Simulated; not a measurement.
**Ca2CuO3: magnetic states**

Aim: for Ca2CuO3, compare magnetic states.

Computed with an electronic-structure code (DFT PBE, scalar-relativistic, plane waves, PAW, unless a step's input says otherwise).

### 1 The starting structure

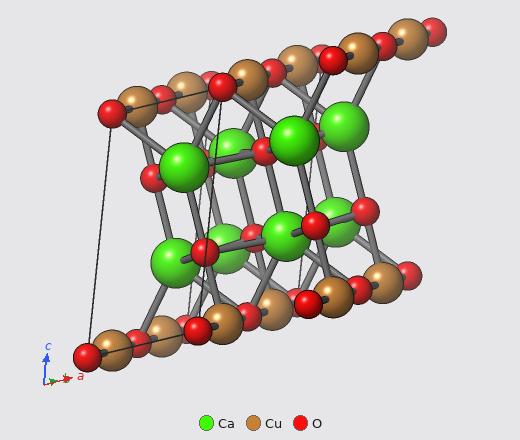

The starting structure, seen slightly off an axis (calcium green, copper orange, oxygen red). 2×1×1 cells are drawn. Atoms on the faces are drawn again on the opposite ones.

Coordinates:

```
Ca Cu O
1.0
     3.26200    0.00000    0.00000
     0.00000    7.51600    0.00000
     1.63100    1.87900    6.14400
Ca Cu O
4 2 6
Direct
  0.65000 0.07500 0.70000
  0.65000 0.57500 0.70000
  0.35000 0.42500 0.30000
  0.35000 0.92500 0.30000
  0.00000 0.25000 0.00000
  0.00000 0.75000 0.00000
  0.84000 0.17000 0.32000
  0.84000 0.67000 0.32000
  0.16000 0.33000 0.68000
  0.16000 0.83000 0.68000
  0.00000 0.00000 0.00000
  0.00000 0.50000 0.00000
```

The structure rests on an entry of the Crystallography Open Database; cell or positions may have been set otherwise for this series.

### 2 Single point: Ca2CuO3, moments +−

input.yaml reads:

```yaml
crystal:
  lattice:
    - [3.262, 0.0, 0.0]
    - [0.0, 7.516, 0.0]
    - [1.631, 1.879, 6.144]
  atoms:
    - { symbol: Ca, position: [0.65, 0.075, 0.7] }
    - { symbol: Ca, position: [0.65, 0.575, 0.7] }
    - { symbol: Ca, position: [0.35, 0.425, 0.3] }
    - { symbol: Ca, position: [0.35, 0.925, 0.3] }
    - { symbol: Cu, position: [0.0, 0.25, 0.0], spin: 1.0 }
    - { symbol: Cu, position: [0.0, 0.75, 0.0], spin: -1.0 }
    - { symbol: O, position: [0.84, 0.17, 0.32] }
    - { symbol: O, position: [0.84, 0.67, 0.32] }
    - { symbol: O, position: [0.16, 0.33, 0.68] }
    - { symbol: O, position: [0.16, 0.83, 0.68] }
    - { symbol: O, position: [0.0, 0.0, 0.0] }
    - { symbol: O, position: [0.0, 0.5, 0.0] }
magnetization:
  spin_polarized: true
scf:
  occupations: { method: gaussian, width: 0.02 }
output:
  forces: true
  stress: true
  eigenvalues: true
  populations: true
  write_density: true
  write_potential: true
  elf: true
  volumetric_format: npy
hamiltonian:
  xc: pbe
kpoints:
  mp_grid: { grid: [8, 4, 4] }
```

The run is started by

```
$ dft run input.yaml --threads 4 --pin off --max-ram 8192MiB --backend cpu --events-out ev --progress --plain --runs-dir out
```

Standard output:

```text
Warning: crystal.symmetry: narrowed to the stabiliser of the k-point mesh — unitary ops 4 → 2; excluded 2 operations that carry a point of the 8×4×4 mesh (shift [0, 0, 0]) off the mesh (the run samples exactly the mesh kpoints.mp_grid names, as under crystal.symmetry.detect: false, and its converged state has the mesh's symmetry, not the crystal's; ε∞, the Born charges and the force constants of a linear response (`dielectric:` by the response, `phonons.method: dfpt`) are averaged over those of the crystal's operations that the state keeps within a tolerance, where `mesh_tensors`, `unaveraged_element` or `gamma_mean_max_change_ev_ang2` stands beside them; a row that `dielectric.field_direction` solves alone is averaged likewise, with nothing beside; a Γ-centred mesh of equal divisions is mapped onto itself by every operation and keeps the whole group, as does a half-shifted one under kpoints.further_shifts: images)
Warning: RAYON_NUM_THREADS=4 ignored (pool sized by the plan → 4); use --threads N
Engine: dft, aarch64-unknown-linux-gnu
Pseudopotentials: kind: paw
Pseudopotential: Ca, paw, valence charge 10, recommended cutoff 420 eV (normal), Ca.paw
Pseudopotential: Cu, paw, valence charge 19, recommended cutoff 420 eV (normal), Cu.paw
Pseudopotential: O, paw, valence charge 6, recommended cutoff 420 eV (normal), O.paw
Functional definition: PBE
  parameter kappa = 0.804
  parameter beta = 0.06672455060314922
  exchange = pbe_x(kappa = kappa, mu = beta*pi^2/3)
  correlation = pbe_c(beta = beta)
Crystal: 12 atoms, lattice volume = 150.634 Å³
Basis set: ecut = 420 eV, 2939 PW (Γ), exchange–correlation on 48×108×90 points (8 copies of the dense FFT grid, shifted against one another)
Bands: 70, of which v1, the nominal top of the filled ones, is band 57 counted from 1 (56 counted from 0)
Symmetry: 2 space group operations
k-points: 68 of 128
Non-local potential: Ca, projectors of the file, l = 0: 3, l = 1: 2, l = 2: 2
Non-local potential: Cu, projectors of the file, l = 0: 3, l = 1: 2, l = 2: 3, l = 3: 1
Non-local potential: O, projectors of the file, l = 0: 2, l = 1: 2, l = 2: 1
PAW form: soft (Blöchl's): semilocal exchange-correlation on the pseudo side does not see the compensation charge
PAW one-centre angular grid: Ca, 110 points (default); XC on 64 Gauss nodes
PAW one-centre angular grid: Cu, 590 points (default); XC on 64 Gauss nodes
PAW one-centre angular grid: O, 110 points (default); XC on 64 Gauss nodes
Initial density: superposition of atomic densities (chi_scale 0.1, normalization cell, long waves kept (reshape's long-wave potential 0.05 eV rms))
Starting moments: Σ|m| = 2 μB on 2 of 12 sites
Initial wavefunctions: pseudopotential atomic-orbital guess
Functional: x = pbe(κ = 0.804, μ = 0.2195149727645171), c = pbe(β = 0.06672455060314922)
SCF iter   1: F=—  HF=-23939.622807 eV  |F-HF|=—  |Δ(HF+E_count)|=         —  Δρ=8.29e-2 (↑8.29e-2 ↓8.29e-2)  dr2=4.25e1  dr2_m=1.08e0  M=0.000 μB ∫|m|=1.105 μB  β_m=0.30  ethr=3.10e-3  ⟨swp⟩=9.0  Hψ=22566  notcnv=0  defer=47
preconditioner: auto → Kerker (q_TF=auto, 2.604 Å⁻¹)  [metal: Δε(μ)=0.019 eV  Ē_g=13.353 eV  σ=0.020 eV  W_gap=0.49  n_scr=48 (ndim 8)  ℏωp=28.7 eV  f_vac=0.000  D(μ)=2.69/eV (n_scr^D=12)]
spin=Collinear: Kerker preconditioning applied to the charge; magnetization (m = ρ↑ − ρ↓) channel mixes plain (no charge-response kernel on spin).
SCF iter   2: F=—  HF=-23935.987639 eV  |F-HF|=—  |Δ(HF+E_count)|=    3.64e0  Δρ=3.89e-2 (↑3.89e-2 ↓3.89e-2)  dr2=6.43e0  dr2_m=8.96e-1  M=0.000 μB ∫|m|=1.041 μB  β_m=0.30  ethr=3.10e-3  ⟨swp⟩=3.2  Hψ=10184  notcnv=0  defer=489
preconditioner: auto → Resta (q_TF=auto, 2.604 Å⁻¹)  ε∞=5.2  [insulator: Δε(μ)=0.257 eV  Ē_g=14.013 eV  σ=0.020 eV  W_gap=1.00  n_scr=48 (ndim 8)  ℏωp=28.7 eV  f_vac=0.000  D(μ)=0.00/eV (n_scr^D=0)  ε∞_Penn≈5.2]
spin=Collinear: Resta preconditioning applied to the charge; magnetization (m = ρ↑ − ρ↓) channel mixes plain (no charge-response kernel on spin).
SCF iter   3: F=—  HF=-23934.599098 eV  |F-HF|=—  |Δ(HF+E_count)|=    1.39e0  Δρ=2.48e-2 (↑2.48e-2 ↓2.48e-2)  dr2=4.79e0  dr2_m=2.29e-1  M=0.000 μB ∫|m|=1.231 μB  β_m=0.30  ethr=3.10e-3  ⟨swp⟩=3.1  Hψ=9913  notcnv=0  defer=451
SCF iter   4: F=—  HF=-23933.774547 eV  |F-HF|=—  |Δ(HF+E_count)|=   8.25e-1  Δρ=1.52e-2 (↑1.52e-2 ↓1.52e-2)  dr2=1.30e0  dr2_m=1.82e-1  M=0.000 μB ∫|m|=1.180 μB  β_m=0.30  ethr=3.10e-3  ⟨swp⟩=3.9  Hψ=7370  notcnv=0  defer=448
SCF iter   5: F=—  HF=-23933.487091 eV  |F-HF|=—  |Δ(HF+E_count)|=   2.87e-1  Δρ=1.52e-2 (↑1.52e-2 ↓1.52e-2)  dr2=2.49e-1  dr2_m=2.15e-1  M=0.000 μB ∫|m|=1.069 μB  β_m=0.30  ethr=1.14e-3  ⟨swp⟩=4.3  Hψ=9648  notcnv=0  defer=466
SCF iter   6: F=—  HF=-23933.521319 eV  |F-HF|=—  |Δ(HF+E_count)|=   3.42e-2  Δρ=9.45e-3 (↑9.45e-3 ↓9.45e-3)  dr2=4.59e-2  dr2_m=1.08e-1  M=0.000 μB ∫|m|=1.071 μB  β_m=0.30  ethr=2.19e-4  ⟨swp⟩=3.5  Hψ=8018  notcnv=0  defer=466
SCF iter   7: F=—  HF=-23933.533524 eV  |F-HF|=—  |Δ(HF+E_count)|=   1.22e-2  Δρ=7.05e-3 (↑7.05e-3 ↓7.05e-3)  dr2=2.21e-2  dr2_m=6.41e-2  M=0.000 μB ∫|m|=1.059 μB  β_m=0.30  ethr=4.02e-5  ⟨swp⟩=3.5  Hψ=6705  notcnv=0  defer=466
SCF iter   8: F=—  HF=-23933.531602 eV  |F-HF|=—  |Δ(HF+E_count)|=   1.92e-3  Δρ=4.73e-3 (↑4.73e-3 ↓4.73e-3)  dr2=1.15e-3  dr2_m=3.05e-2  M=0.000 μB ∫|m|=1.065 μB  β_m=1.00  ethr=1.94e-5  ⟨swp⟩=2.1  Hψ=6573  notcnv=0  defer=466
SCF iter   9: F=—  HF=-23933.532423 eV  |F-HF|=—  |Δ(HF+E_count)|=   8.20e-4  Δρ=1.02e-3 (↑1.02e-3 ↓1.02e-3)  dr2=3.64e-3  dr2_m=5.99e-5  M=0.000 μB ∫|m|=1.080 μB  β_m=1.00  ethr=1.01e-6  ⟨swp⟩=2.1  Hψ=8734  notcnv=0  defer=466
SCF iter  10: F=—  HF=-23933.534891 eV  |F-HF|=—  |Δ(HF+E_count)|=   2.47e-3  Δρ=6.26e-4 (↑6.26e-4 ↓6.26e-4)  dr2=1.31e-3  dr2_m=5.28e-5  M=0.000 μB ∫|m|=1.078 μB  β_m=0.30  ethr=1.01e-6  ⟨swp⟩=2.1  Hψ=6990  notcnv=0  defer=461
SCF iter  11: F=—  HF=-23933.536029 eV  |F-HF|=—  |Δ(HF+E_count)|=   1.14e-3  Δρ=3.51e-4 (↑3.51e-4 ↓3.51e-4)  dr2=5.24e-5  dr2_m=1.54e-4  M=0.000 μB ∫|m|=1.072 μB  β_m=0.30  ethr=1.01e-6  ⟨swp⟩=1.8  Hψ=4554  notcnv=0  defer=461
SCF iter  12: F=—  HF=-23933.536694 eV  |F-HF|=—  |Δ(HF+E_count)|=   6.65e-4  Δρ=3.83e-4 (↑3.83e-4 ↓3.83e-4)  dr2=5.92e-6  dr2_m=1.99e-4  M=0.000 μB ∫|m|=1.067 μB  β_m=0.30  ethr=4.60e-8  ⟨swp⟩=2.0  Hψ=8418  notcnv=0  defer=461
SCF iter  13: F=—  HF=-23933.537084 eV  |F-HF|=—  |Δ(HF+E_count)|=   3.89e-4  Δρ=3.67e-4 (↑3.67e-4 ↓3.67e-4)  dr2=1.65e-6  dr2_m=1.86e-4  M=0.000 μB ∫|m|=1.063 μB  β_m=0.30  ethr=5.19e-9  ⟨swp⟩=2.0  Hψ=8197  notcnv=0  defer=461
SCF iter  14: F=—  HF=-23933.537287 eV  |F-HF|=—  |Δ(HF+E_count)|=   2.03e-4  Δρ=3.52e-4 (↑3.52e-4 ↓3.52e-4)  dr2=1.35e-6  dr2_m=1.70e-4  M=0.000 μB ∫|m|=1.060 μB  β_m=0.30  ethr=1.45e-9  ⟨swp⟩=2.1  Hψ=8243  notcnv=0  defer=461
SCF iter  15: F=—  HF=-23933.537399 eV  |F-HF|=—  |Δ(HF+E_count)|=   1.12e-4  Δρ=3.19e-4 (↑3.19e-4 ↓3.19e-4)  dr2=6.25e-7  dr2_m=1.41e-4  M=0.000 μB ∫|m|=1.057 μB  β_m=0.30  ethr=1.19e-9  ⟨swp⟩=2.0  Hψ=8173  notcnv=0  defer=461
SCF iter  16: F=—  HF=-23933.537463 eV  |F-HF|=—  |Δ(HF+E_count)|=   6.37e-5  Δρ=2.83e-4 (↑2.83e-4 ↓2.83e-4)  dr2=1.72e-7  dr2_m=1.10e-4  M=0.000 μB ∫|m|=1.055 μB  β_m=0.30  ethr=5.48e-10  ⟨swp⟩=2.1  Hψ=8219  notcnv=0  defer=461
SCF iter  17: F=—  HF=-23933.537500 eV  |F-HF|=—  |Δ(HF+E_count)|=   3.71e-5  Δρ=2.49e-4 (↑2.49e-4 ↓2.49e-4)  dr2=3.82e-8  dr2_m=8.55e-5  M=0.000 μB ∫|m|=1.053 μB  β_m=0.30  ethr=1.51e-10  ⟨swp⟩=2.5  Hψ=8369  notcnv=0  defer=461
Mixer restart at iter 17: flushing history
spin-set hold released at iteration 17 (site moments' squared step at or under half its running peak, from the soft ceiling on): the magnetisation degrees of freedom join the quasi-Newton model from the next iteration; the mixer history was flushed
SCF iter  18: F=—  HF=-23933.537522 eV  |F-HF|=—  |Δ(HF+E_count)|=   2.23e-5  Δρ=2.20e-4 (↑2.20e-4 ↓2.20e-4)  dr2=3.56e-7  dr2_m=6.65e-5  M=0.000 μB ∫|m|=1.051 μB  β_m=0.46  ethr=3.35e-11  ⟨swp⟩=3.0  Hψ=9097  notcnv=0  defer=461
SCF iter  19: F=—  HF=-23933.537560 eV  |F-HF|=—  |Δ(HF+E_count)|=   3.80e-5  Δρ=8.93e-5 (↑8.93e-5 ↓8.93e-5)  dr2=2.90e-6  dr2_m=9.78e-6  M=0.000 μB ∫|m|=1.045 μB  β_m=0.61  ethr=3.35e-11  ⟨swp⟩=3.5  Hψ=12184  notcnv=0  defer=461
SCF iter  20: F=—  HF=-23933.537983 eV  |F-HF|=—  |Δ(HF+E_count)|=   4.23e-4  Δρ=5.61e-5 (↑5.61e-5 ↓5.61e-5)  dr2=7.38e-6  dr2_m=1.87e-6  M=0.000 μB ∫|m|=1.042 μB  β_m=0.56  ethr=3.35e-11  ⟨swp⟩=3.1  Hψ=11753  notcnv=0  defer=461
SCF iter  21: F=—  HF=-23933.537982 eV  |F-HF|=—  |Δ(HF+E_count)|=   9.33e-7  Δρ=1.14e-5 (↑1.14e-5 ↓1.14e-5)  dr2=8.36e-8  dr2_m=1.35e-7  M=0.000 μB ∫|m|=1.041 μB  β_m=0.78  ethr=3.35e-11  ⟨swp⟩=15.1  Hψ=38247  notcnv=0
SCF iter  22: F=—  HF=-23933.537982 eV  |F-HF|=—  |Δ(HF+E_count)|=   1.63e-7  Δρ=3.90e-6 (↑3.90e-6 ↓3.90e-6)  dr2=3.71e-8  dr2_m=9.21e-9  M=0.000 μB ∫|m|=1.041 μB  β_m=0.87  ethr=3.35e-11  ⟨swp⟩=7.7  Hψ=26781  notcnv=0
SCF iter  23: F=-23933.537982 eV  HF=-23933.537982 eV  |F-HF|=1.64e-8  |Δ(HF+E_count)|=   6.45e-9  Δρ=2.08e-6 (↑2.08e-6 ↓2.08e-6)  dr2=1.63e-8  dr2_m=9.50e-10  M=0.000 μB ∫|m|=1.041 μB  ethr=3.26e-11  ⟨swp⟩=7.3  Hψ=24537  notcnv=0
SCF 1 converged in 23 iterations: F = -23933.537982 eV  dr2 = 1.63e-8
SCF converged after 23 iterations
Magnetization: 0.0000 μB (57.0000 up, 57.0000 down)
Absolute magnetization: 1.0306 μB (∫|ρ↑−ρ↓|, with the PAW one-centre terms)
Spin contamination: 0.3456 ħ² per cell (⟨S²⟩ above its minimum at these occupations)
Per-site moments (μB) at R_I (Å): [(0.002577695392426136, 0.963072), (-0.0025776953924261424, 0.963072), (0.0025776953924261025, 0.9630720000000003), (-0.002577695392426104, 0.9630720000000003), (0.300102375018275, 0.7750875), (-0.30010237501827497, 0.7750874999999998), (0.054055163979072084, 0.8110080000000001), (-0.05405516397907211, 0.8110080000000001), (0.054055163979072264, 0.811008), (-0.05405516397907226, 0.811008), (-5.047101104728523e-18, 0.7750874999999998), (-5.901163649345982e-18, 0.7750875)]
Free energy (F): -23933.537982 eV
Harris-Foulkes:  -23933.537982 eV  (|F-HF|=1.64e-8)
Internal energy: -23933.537982 eV  (E = F + TS)
E sigma→0 (E₀):  -23933.537982 eV
Fermi energy:    10.378642 eV
--- Per-component energies (eV) ---
  E_band       = -1320.853459
  E_kinetic    = 2767.698189
  E_local      = -15598.326960  (includes V_loc(G=0)·N_el)
  E_nonlocal   = 1317.112810
  E_hartree    = 6520.958381
  E_xc         = -1178.154726
  E_vxc        = -1490.720911  (∫ρ·V_xc dr)
  E_paw        = -7698.422660  (= ΣΔE_a)
  E_vpaw       = -1358.557947  (= ΣTr[D̂ρ^β])
  E_aug_tail   = 0.015129  (compensation charges beyond the density's cutoff)
  E_ewald      = -10064.418144
  E_smearing   = -0.000000  (= −TS)
  E_closure    = -0.000000  (closes the sum)
  Σ components = -23933.537982   (vs F -23933.537982, Δ=0.00e0)
--- Forces (eV/Å), atoms counted from 1 ---
  atom   1  Ca    -0.00002366    -0.00186011     0.09008285
  atom   2  Ca    -0.00002366    -0.00186011     0.09008285
  atom   3  Ca     0.00002366     0.00186011    -0.09008285
  atom   4  Ca     0.00002366     0.00186011    -0.09008285
  atom   5  Cu     0.00000000     0.00000000     0.00000000
  atom   6  Cu     0.00000000     0.00000000     0.00000000
  atom   7  O     -0.00002745    -0.00367288     0.18149403
  atom   8  O     -0.00002745    -0.00367288     0.18149403
  atom   9  O      0.00002745     0.00367288    -0.18149403
  atom  10  O      0.00002745     0.00367288    -0.18149403
  atom  11  O     -0.00000000    -0.00000000     0.00000000
  atom  12  O      0.00000000     0.00000000    -0.00000000
  max |Σ_I F_I| component: 8.67e-19 eV/Å
--- Stress (GPa, compression-positive) ---
        1.694835      -0.000000       0.000362
       -0.000000       4.261172       0.001262
        0.000362       0.001262       0.796686
  P = ⅓ Tr σ = 2.2509 GPa (22.509 kbar)
--- Band table (eV; the first three rows and the last of 136) ---
  k-point 0 ↑: bands = ["-102.9753", "-102.5656", "-60.5269", "-60.4496", "-60.0363", "-60.0067", "-59.9358", "-59.8807", "-29.1749", "-29.1390", "-29.1312", "-29.1186", "-10.8083", "-10.7518", "-10.7380", "-10.3611", "-10.2046", "-10.1847", "-10.1434", "-10.1022", "-10.0418", "-9.9988", "-9.9854", "-9.9831", "-8.2060", "-7.5205", "-6.9282", "-6.7432", "-6.5382", "-6.4005", "3.0960", "4.5638", "5.0417", "5.3941", "5.4912", "5.9295", "5.9475", "6.3435", "6.4819", "6.6717", "6.6755", "6.8800", "6.9069", "7.0749", "7.2000", "7.3178", "7.7725", "7.9138", "8.2183", "8.3845", "8.4521", "8.5595", "8.6525", "8.8201", "8.8580", "8.9508", "9.1621", "11.0499", "12.2402", "13.4799", "13.9446", "14.8100", "15.1262", "15.4058", "15.4892", "15.6160", "15.7553", "15.9322", "16.1502", "16.2345"]
  k-point 1 ↑: bands = ["-102.9753", "-102.5656", "-60.5269", "-60.4496", "-60.0363", "-60.0067", "-59.9358", "-59.8807", "-29.1712", "-29.1389", "-29.1313", "-29.1222", "-10.8272", "-10.7127", "-10.6945", "-10.3751", "-10.2936", "-10.2095", "-10.1380", "-10.0972", "-10.0495", "-9.9989", "-9.9840", "-9.9766", "-8.0218", "-7.5230", "-6.9652", "-6.8495", "-6.5142", "-6.4251", "3.0990", "4.5987", "5.0560", "5.3982", "5.5015", "5.9299", "6.0007", "6.5013", "6.6573", "6.6710", "6.6718", "6.7891", "6.8874", "6.9132", "7.2270", "7.3179", "7.7690", "7.7733", "7.9634", "8.0981", "8.3561", "8.6640", "8.7006", "8.9374", "8.9523", "9.0168", "9.1581", "11.0265", "12.6136", "13.4102", "14.3731", "14.7957", "15.1730", "15.3143", "15.3272", "15.4013", "15.7826", "15.9513", "16.0207", "16.4389"]
  k-point 2 ↑: bands = ["-102.9753", "-102.5656", "-60.5269", "-60.4496", "-60.0363", "-60.0067", "-59.9358", "-59.8807", "-29.1669", "-29.1387", "-29.1317", "-29.1263", "-10.8084", "-10.7393", "-10.5928", "-10.4432", "-10.3611", "-10.2139", "-10.1435", "-10.0926", "-10.0559", "-9.9989", "-9.9839", "-9.9701", "-7.7978", "-7.5205", "-7.0459", "-6.9603", "-6.5413", "-6.4013", "3.0960", "4.5651", "5.1844", "5.5120", "5.5467", "5.9295", "6.0402", "6.3459", "6.5242", "6.6732", "6.6753", "6.8858", "6.9255", "7.0735", "7.2469", "7.3181", "7.3951", "7.7721", "7.9153", "7.9498", "8.2299", "8.6617", "8.8064", "8.9506", "8.9792", "9.1058", "9.1625", "11.0494", "12.6921", "14.1804", "14.5119", "14.7578", "14.8100", "15.1267", "15.2405", "15.4891", "15.7551", "15.8276", "15.9322", "16.4647"]
  k-point 67 ↓: bands = ["-102.9752", "-102.5655", "-60.5267", "-60.4494", "-60.0385", "-60.0066", "-59.9356", "-59.8829", "-29.0947", "-29.0947", "-29.0876", "-29.0876", "-10.8283", "-10.8234", "-10.6497", "-10.6440", "-10.2678", "-10.2658", "-10.1824", "-10.1818", "-10.1519", "-10.1509", "-10.1383", "-10.1376", "-7.6155", "-7.6113", "-6.7956", "-6.7020", "-6.6881", "-6.5968", "4.2562", "4.3621", "5.0577", "5.1704", "5.3316", "5.3970", "5.4244", "5.6730", "5.9259", "6.0256", "6.5561", "6.5673", "6.8675", "6.9255", "7.4179", "7.4312", "7.8853", "7.9742", "8.0149", "8.1033", "8.1762", "8.2606", "8.2619", "8.3467", "8.5924", "8.6527", "10.1852", "10.7430", "12.6456", "12.6870", "14.9245", "14.9360", "15.5369", "15.5399", "16.5865", "16.5882", "16.8759", "16.8918", "17.0354", "17.0390"]
--- Löwdin populations: 12 sites ---
  site symbol       q [e]    m [muB]
     0     Ca      8.3449     0.0013
     1     Ca      8.3449    -0.0013
     2     Ca      8.3449     0.0013
     3     Ca      8.3449    -0.0013
     4     Cu     18.0482     0.2581
     5     Cu     18.0482    -0.2581
     6      O      7.1998     0.0694
     7      O      7.1998    -0.0694
     8      O      7.1998     0.0694
     9      O      7.1998    -0.0694
    10      O      7.1257     0.0000
    11      O      7.1257     0.0000
  spilling = 0.012925 (of n_electrons = 114.000000)
```

It took 43 s on 4 threads of Arm Neoverse V1, shared host; peak memory 1.1 GiB.

Per atom:

```
atom  moment in the atom's sphere (μB)  Löwdin electrons
 Ca1                              0.00              8.35
 Ca2                              0.00              8.35
 Ca3                              0.00              8.35
 Ca4                              0.00              8.35
 Cu5                              0.30             18.05
 Cu6                             -0.30             18.05
  O7                              0.05              7.20
  O8                             -0.05              7.20
  O9                              0.05              7.20
 O10                             -0.05              7.20
 O11                              0.00              7.13
 O12                              0.00              7.13
```

The Löwdin counts miss 1.47 of the 114 electrons, which the atomic orbitals do not span, so they are no charges.

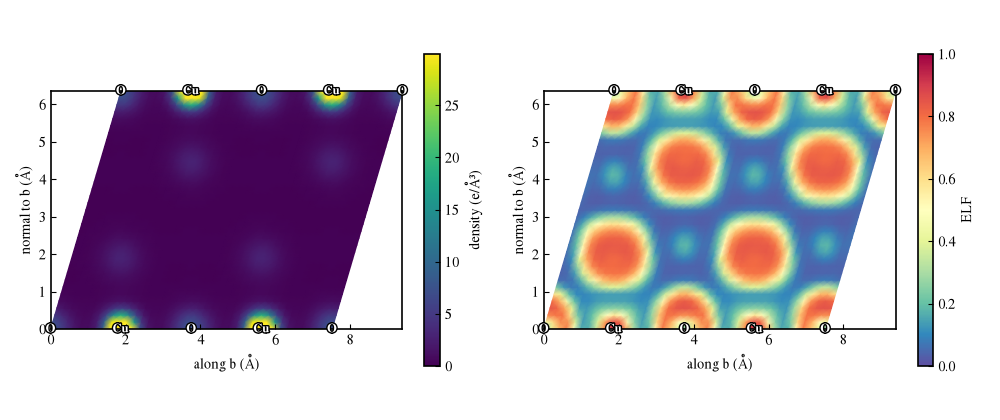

Density (left) and ELF (right) in a lattice plane of the grid's cell (edges 7.52 and 6.63 Å, at 0.000 of the third edge), which holds Cu and O. Only atoms in the plane are labelled; the density scale stops at 29.92 e/Å³. Both are smooth fields of the valence electrons: close to the nuclei they are not physical.

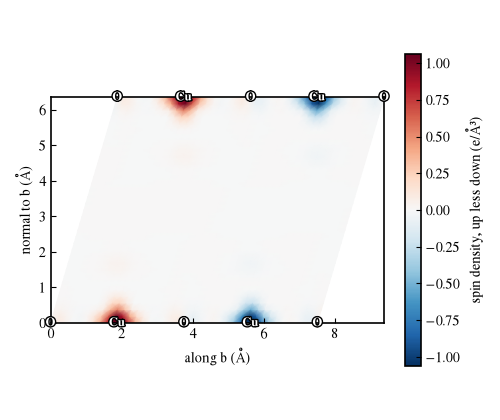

Spin density in a lattice plane of the grid's cell (edges 7.52 and 6.63 Å, at 0.000 of the third edge), which holds Cu and O.

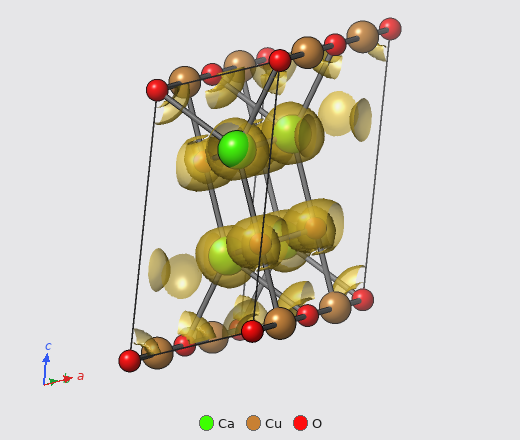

Surface of ELF = 0.79, drawn in one cell.

Maxima of ELF outside the ion cores: 0.85 in the shell around O, 0.6 Å from O; 0.85 beside O, off the lines to its neighbours, 0.6 Å from O.

(Part 1 of 2 ends here.)
